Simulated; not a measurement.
**SiC$_{20}$: single-point calculation (part 1 of 3)**

- system: SiC$_{20}$ (slab, 21 atoms in the cell)
- method: DFT, PBE, plane waves, PAW, PAW set soft_1, spin-polarised

The structure derives from an entry of the Crystallography Open Database. Figures and captions count atoms from 1; the log counts them from 0 in places.

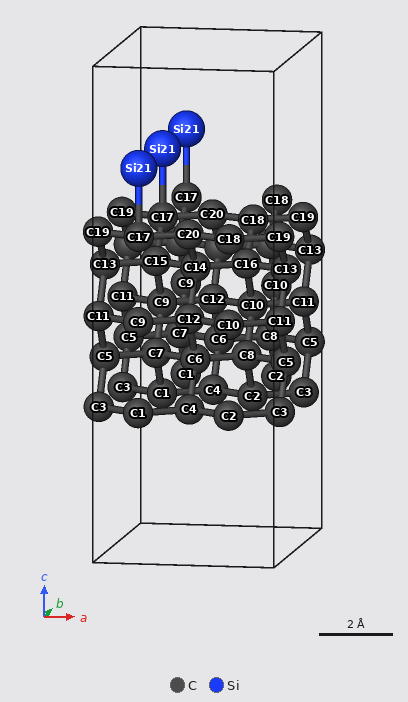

Fig. 1: The structure (ball-and-stick view of the 1 × 2 repeat of the cell, with the vacuum cut short, seen slightly off an axis; atoms are numbered from 1 in the order of the input). Near neighbours in the crystal (not all of them lie inside the picture): C has 3 C at 1.44 to 1.55 Å; C has 4 C at 1.48 to 1.60 Å; C has 3 C at 1.44 to 1.48 Å and 1 Si at 1.90 Å; Si has 1 C at 1.90 Å.

Summary:

| quantity | value |
| --- | --- |
| outcome | converged |
| electrons treated | 84 |
| free energy | −5638.0735 eV |
| Fermi energy | 1.357 eV |
| gap on the k-point mesh | none (metallic) |
| net moment of the cell | 0.14 μB |
| integrated absolute moment | 2.75 μB |
| largest force (length of the vector) | 4.199 eV/Å |
| hardware | 2 threads of Arm Neoverse V1, 24 GiB of memory available, shared host |
| wall time | 2.1 min (CPU time 4.1 min) |
| peak memory | 1 GiB |

Notes:

Settings chosen away from the usual ones: scf.n_extra_bands set to 16; basis.xc_grid set to 4.

Input file:
```yaml
crystal:
  lattice:
    - [5.0509324483, 0.0, 0.0]
    - [0.0, 3.5715485855, 0.0]
    - [0.0, 0.0, 20.379041219]
  atoms:
    - { symbol: C, position: [0.25, 0.0, 0.1962800878] }
    - { symbol: C, position: [0.75, 0.0, 0.1962800878] }
    - { symbol: C, position: [0.0, 0.25, 0.1962800878] }
    - { symbol: C, position: [0.5, 0.25, 0.1962800878] }
    - { symbol: C, position: [0.0, 0.5, 0.2582424293] }
    - { symbol: C, position: [0.5, 0.5, 0.2582424293] }
    - { symbol: C, position: [0.25, 0.75, 0.2582424293] }
    - { symbol: C, position: [0.75, 0.75, 0.2582424293] }
    - { symbol: C, position: [0.25, 0.00246402, 0.319914916] }
    - { symbol: C, position: [0.75, 0.00246402, 0.319914916] }
    - { symbol: C, position: [0.0, 0.24753598, 0.319914916] }
    - { symbol: C, position: [0.5, 0.24753598, 0.319914916] }
    - { symbol: C, position: [0.0, 0.5097084338, 0.3835991965] }
    - { symbol: C, position: [0.5, 0.5097084338, 0.3835991965] }
    - { symbol: C, position: [0.25, 0.7402915662, 0.3835991965] }
    - { symbol: C, position: [0.75, 0.7402915662, 0.3835991965] }
    - { symbol: C, position: [0.25, 0.0294931932, 0.4356947475] }
    - { symbol: C, position: [0.75, 0.0294931932, 0.4356947475] }
    - { symbol: C, position: [0.0, 0.2205068068, 0.4356947475] }
    - { symbol: C, position: [0.5, 0.2205068068, 0.4356947475] }
    - { symbol: Si, position: [0.25, 0.0294931932, 0.5287879624], spin: 2.0 }
basis:
  ecutwfc: 420
  xc_grid: 4
kpoints:
  mp_grid: { grid: [5, 8, 1] }
hamiltonian:
  xc: pbe
  pseudopotentials: { kind: paw, paw: { folder: soft_1 } }
scf:
  occupations: { method: gaussian, width: 0.05 }
  n_extra_bands: 16
output:
  forces: true
  eigenvalues: true
magnetization:
  spin_polarized: true
efield:
  axis: 3
  dipole_correction: true
  ramp_width: 0.04
```

Run as:
```bash
dft run input.yaml --threads 2 --pin off --max-ram 6144MiB --backend cpu --events-out ev --progress --plain --runs-dir out
```

What the program printed:
```
Warning: the band count 58 (scf.n_extra_bands) hosts the net moment |M| = 2.0000 μB (N_el = 84) but caps the reachable moment at 2·n_bands − N_el = 32.0000 μB, below the 64 bands that the automatic rule leaves for it — a moment growing past the seed, or the majority channel's smearing tail, pins there with fewer empty majority states than that count leaves; raise or omit scf.n_extra_bands unless the cap is intended
scf.n_extra_bands = 16 over 42 filled bands (N_el = 84.0): the run solves 58 bands
Engine: dft, aarch64-unknown-linux-gnu
Pseudopotentials: kind: paw
Pseudopotential: C, paw, valence charge 4, recommended cutoff 420 eV (normal), [file]
Pseudopotential: Si, paw, valence charge 4, recommended cutoff 420 eV (normal), [file]
Functional definition: PBE
  parameter kappa = 0.804
  parameter beta = 0.06672455060314922
  exchange = pbe_x(kappa = kappa, mu = beta*pi^2/3)
  correlation = pbe_c(beta = beta)
Crystal: 21 atoms, lattice volume = 367.631 Å³
Basis set: ecut = 420 eV, 7175 PW (Γ), exchange–correlation on 144×96×576 points (64 copies of the dense FFT grid, shifted against one another)
Bands: 58, of which v1, the nominal top of the filled ones, is band 42 counted from 1 (41 counted from 0)
Symmetry: 2 space group operations
k-points: 15 of 40 (time reversal used)
Non-local potential: C, projectors of the file, l = 0: 2, l = 1: 2, l = 2: 1
Non-local potential: Si, projectors of the file, l = 0: 2, l = 1: 2, l = 2: 1
PAW form: soft (Blöchl's): semilocal exchange-correlation on the pseudo side does not see the compensation charge
PAW one-centre angular grid: C, 110 points (default); XC on 64 Gauss nodes
PAW one-centre angular grid: Si, 110 points (default); XC on 64 Gauss nodes
Initial density: superposition of atomic densities (neutral atoms: chi_scale 0, normalization atom)
Starting moments: Σ|m| = 2 μB on 1 of 21 sites
Initial wavefunctions: pseudopotential atomic-orbital guess
Functional: x = pbe(κ = 0.804, μ = 0.2195149727645171), c = pbe(β = 0.06672455060314922)
```
